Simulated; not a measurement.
# Single-point calculation of C

- system: C (P6₃/mmc, 4 atoms in the cell)
- method: DFT PBE, scalar-relativistic, plane waves, PAW, no spin polarisation

The structure derives from an entry of the Crystallography Open Database. Figures and captions count atoms from 1; the log counts them from 0 in places.

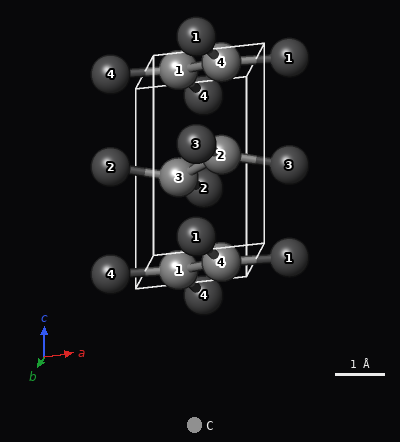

*The input geometry (ball-and-stick view of the cell of the calculation, seen at an oblique angle; neighbours outside the cell are drawn fainter; atoms are numbered from 1 in the order of the input).*

Near neighbours in the crystal (not all of them lie inside the picture): C has 3 C at 1.43 Å.

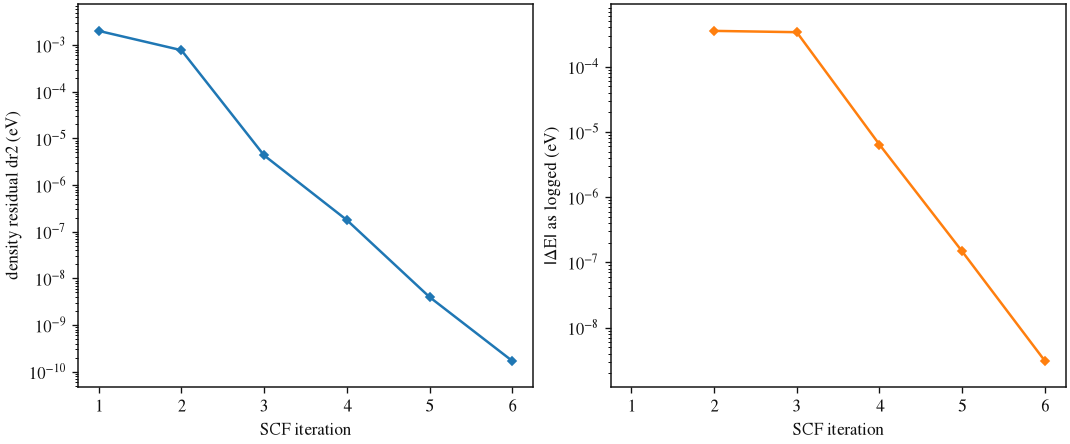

*Convergence of the self-consistent field: density residual dr2 and size of the energy change against the SCF iteration.*

The residual falls at every step.

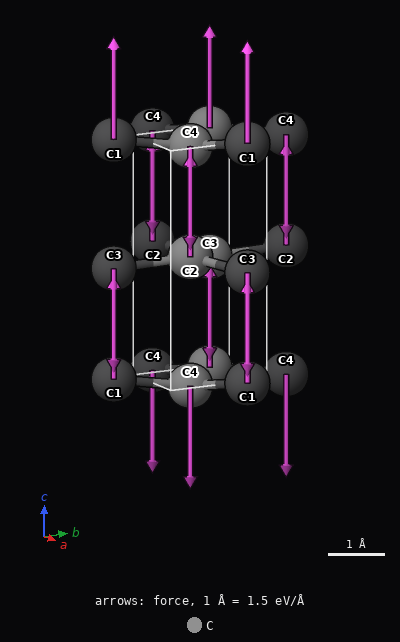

*Forces on the atoms as pink arrows (ball-and-stick view of the cell of the calculation, seen slightly off an axis; neighbours outside the cell are drawn fainter; atoms are numbered from 1 in the order of the input).*

The largest act on all 4 C atoms (2.83 eV/Å). The geometry is not a stationary point of this energy.

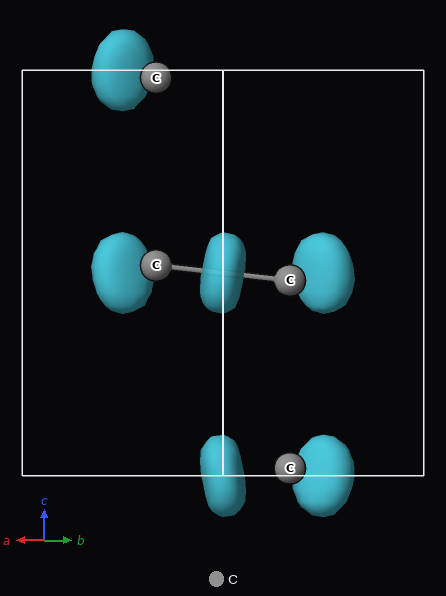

*Isosurface of the ELF at 0.85 (cyan), seen along [110]. Only the valence region is drawn (cores and ρ < 0.01 e/Å³ removed). Sticks mark near contacts. The outline is the cell set on symmetry axes.*

Core electrons are frozen (PAW), so the fields are smoothed inside the atomic spheres.

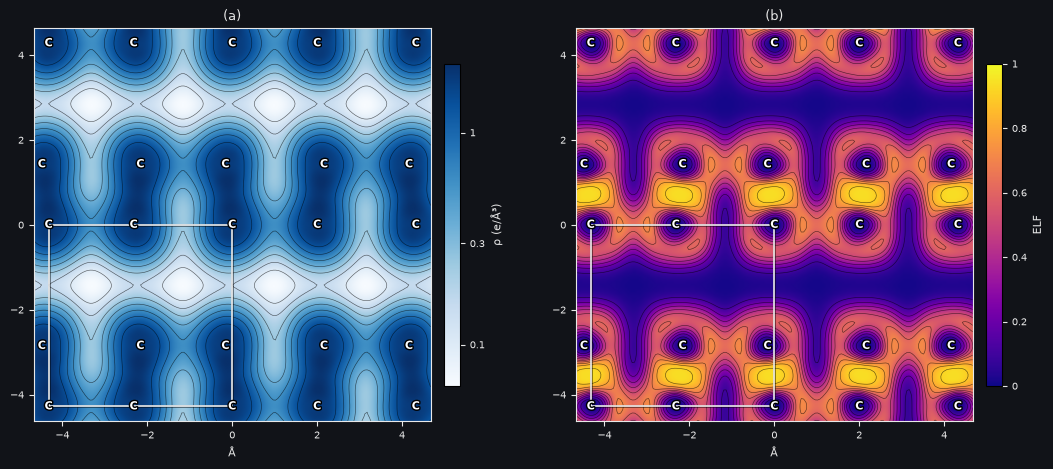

*(a) valence electron density; (b) electron localisation function on the (110) plane of the conventional cell.*

The plane passes through C nuclei. Away from the nuclei the density in this plane falls to 0.06 e/Å³ at its lowest.

The input and output of the run follow.

## Input
```yaml
crystal:
  lattice:
    - [2.4695531986, 0.0, 0.0]
    - [-1.2347765993, 2.138695806, 0.0]
    - [0.0, 0.0, 4.3239406955]
  atoms:
    - { symbol: C, position: [0.3333333333, 0.6666666667, 0.018476459] }
    - { symbol: C, position: [0.6666666667, 0.3333333333, 0.518476459] }
    - { symbol: C, position: [0.3333333333, 0.6666666667, 0.481523541] }
    - { symbol: C, position: [0.6666666667, 0.3333333333, 0.981523541] }
basis:
  ecutwfc: 520.0
kpoints:
  mp_grid: { grid: [12, 12, 6] }
hamiltonian:
  xc: pbe
scf:
  occupations: { method: gaussian, width: 0.05 }
output:
  forces: true
  stress: true
  eigenvalues: true
  write_density: true
  write_potential: true
  elf: true
  volumetric_format: npy
```

Run as:
```bash
dft run input.yaml --threads 1 --pin off --max-ram 2048MiB --backend cpu --events-out ev --progress --plain --runs-dir out
```

## Log
```
Engine: dft, x86_64-unknown-linux-gnu
Pseudopotentials: kind: paw
Pseudopotential: C, paw, valence charge 4, recommended cutoff 420 eV (normal), C.paw
Functional definition: PBE
  parameter kappa = 0.804
  parameter beta = 0.06672455060314922
  exchange = pbe_x(kappa = kappa, mu = beta*pi^2/3)
  correlation = pbe_c(beta = beta)
Crystal: 4 atoms, lattice volume = 22.837 Å³
Basis set: ecut = 520 eV, 623 PW (Γ), exchange–correlation on 40×40×72 points (8 copies of the dense FFT grid, shifted against one another)
Bands: 12, of which v1, the nominal top of the filled ones, is band 8 counted from 1 (7 counted from 0)
Symmetry: 24 space group operations
Space group: P63/mmc (ITA 194), of the structure as read, at distance tolerance 2.8e-5 Å
k-points: 76 of 864
Non-local potential: C, projectors of the file, l = 0: 2, l = 1: 2, l = 2: 1
PAW form: soft (Blöchl's): semilocal exchange-correlation on the pseudo side does not see the compensation charge
PAW one-centre angular grid: C, 110 points (default); XC on 64 Gauss nodes
Initial density: superposition of atomic densities (neutral atoms: chi_scale 0, normalization atom), corrected by the library's trained network
Initial wavefunctions: pseudopotential atomic-orbital guess
Functional: x = pbe(κ = 0.804, μ = 0.2195149727645171), c = pbe(β = 0.06672455060314922)
SCF iter   1: F=—  HF=-1000.982287 eV  |F-HF|=—  |Δ(HF+E_count)|=         —  Δρ=5.05e-3  dr2=2.02e-3  ethr=1.77e-3  ⟨swp⟩=5.8  Hψ=5300  notcnv=0
preconditioner: auto → none  [metal: Δε(μ)=0.036 eV  Ē_g=16.350 eV  σ=0.050 eV  W_gap=0.36  n_scr=2 (ndim 8)  ℏωp=31.1 eV  f_vac=0.000  D(μ)=0.45/eV (n_scr^D=2)  sad-step TF]
SCF iter   2: F=—  HF=-1000.982641 eV  |F-HF|=—  |Δ(HF+E_count)|=   3.54e-4  Δρ=3.04e-3  dr2=7.79e-4  ethr=1.26e-5  ⟨swp⟩=1.8  Hψ=1747  notcnv=0
SCF iter   3: F=—  HF=-1000.982979 eV  |F-HF|=—  |Δ(HF+E_count)|=   3.38e-4  Δρ=2.28e-4  dr2=4.33e-6  ethr=4.87e-6  ⟨swp⟩=2.1  Hψ=1567  notcnv=0
SCF iter   4: F=—  HF=-1000.982985 eV  |F-HF|=—  |Δ(HF+E_count)|=   6.39e-6  Δρ=3.72e-5  dr2=1.78e-7  ethr=2.71e-8  ⟨swp⟩=2.1  Hψ=1511  notcnv=0
iter 5 did not close the SCF: its close was put off for the readings that it lacked (scf_convergence_deferred on its scf_iter line)
SCF iter   5: F=-1000.982985 eV  HF=-1000.982985 eV  |F-HF|=2.41e-9  |Δ(HF+E_count)|=   1.47e-7  Δρ=6.13e-6  dr2=3.98e-9  ethr=1.11e-9  ⟨swp⟩=2.0  Hψ=1479  notcnv=0
SCF iter   6: F=-1000.982985 eV  HF=-1000.982985 eV  |F-HF|=3.99e-11  |Δ(HF+E_count)|=   3.08e-9  Δρ=1.35e-6  dr2=1.70e-10  ethr=2.49e-11  ⟨swp⟩=5.7  Hψ=5002  notcnv=0
SCF 1 converged in 6 iterations: F = -1000.982985 eV  dr2 = 1.70e-10
  greatest PAW one-centre occupation: 0.672 electrons in one spin orbital (limit 2), on the C atom at site 3 (counted from 0), in its partial waves of l = 0
SCF converged after 6 iterations
Free energy (F): -1000.982985 eV
Harris-Foulkes:  -1000.982985 eV  (|F-HF|=3.99e-11)
Internal energy: -1000.982442 eV  (E = F + TS)
E sigma→0 (E₀):  -1000.982714 eV
Entropy (-TS):   -0.000543 eV (-0.136 meV/atom)
Fermi energy:    14.991026 eV
--- Per-component energies (eV) ---
  E_band       = 62.814164
  E_kinetic    = 374.504007
  E_local      = -275.188720  (includes V_loc(G=0)·N_el)
  E_nonlocal   = 110.080211
  E_hartree    = 61.988592
  E_xc         = -195.763905
  E_vxc        = -243.016394  (∫ρ·V_xc dr)
  E_paw        = -397.650675  (= ΣΔE_a)
  E_vpaw       = -27.542036  (= ΣTr[D̂ρ^β])
  E_aug_tail   = 0.000019  (compensation charges beyond the density's cutoff)
  E_ewald      = -678.951971
  E_smearing   = -0.000543  (= −TS)
  E_closure    = -0.000000  (closes the sum)
  Σ components = -1000.982985   (vs F -1000.982985, Δ=0.00e0)
--- Forces (eV/Å), atoms counted from 1 ---
  atom   1  C     -0.00000000     0.00000000     2.82741550
  atom   2  C      0.00000000    -0.00000000     2.82741550
  atom   3  C      0.00000000     0.00000000    -2.82741550
  atom   4  C     -0.00000000    -0.00000000    -2.82741550
  max |Σ_I F_I| component: 1.11e-16 eV/Å
--- Stress (GPa, compression-positive) ---
       16.557129       0.000000       0.000000
       -0.000000      16.557129       0.000000
        0.000000       0.000000      81.634623
  P = ⅓ Tr σ = 38.2496 GPa (382.496 kbar)
--- Band table (eV; the first three rows and the last of 76) ---
  k-point 0: bands = ["-8.5174", "-4.2602", "1.1497", "9.5172", "9.5172", "10.9552", "10.9552", "13.3378", "19.6715", "20.1775", "20.1775", "22.4070"]
  k-point 1: bands = ["-8.3486", "-4.8494", "2.0648", "9.6026", "9.6026", "10.8456", "10.8456", "12.1137", "20.2014", "20.3042", "20.3042", "22.2256"]
  k-point 2: bands = ["-7.8478", "-5.9745", "4.1527", "9.5586", "9.8426", "9.8426", "10.5576", "10.5576", "20.6624", "20.6624", "21.0048", "21.7612"]
  k-point 75: bands = ["0.0147", "0.0147", "0.1192", "0.1192", "2.5003", "2.5003", "11.9981", "11.9981", "15.3063", "15.3063", "24.3230", "24.3230"]
```

## Results in brief

```json
{"quantity": "outcome", "value": "converged"}
{"quantity": "space group (tolerance 0.01 Å)", "value": "P6₃/mmc (194)"}
{"quantity": "electrons treated", "value": "16"}
{"quantity": "free energy", "value": "−1000.9830 eV"}
{"quantity": "Fermi energy", "value": "14.991 eV"}
{"quantity": "gap on the k-point mesh", "value": "0.04 eV"}
{"quantity": "pressure", "value": "38.25 GPa"}
{"quantity": "largest force (length of the vector)", "value": "2.827 eV/Å"}
{"quantity": "hardware", "value": "1 thread of Intel Xeon @ 2.50GHz (Skylake/Cascade Lake), 32 GiB of memory available, shared host"}
{"quantity": "wall time", "value": "2.8 s"}
{"quantity": "peak memory", "value": "0.37 GiB"}
```
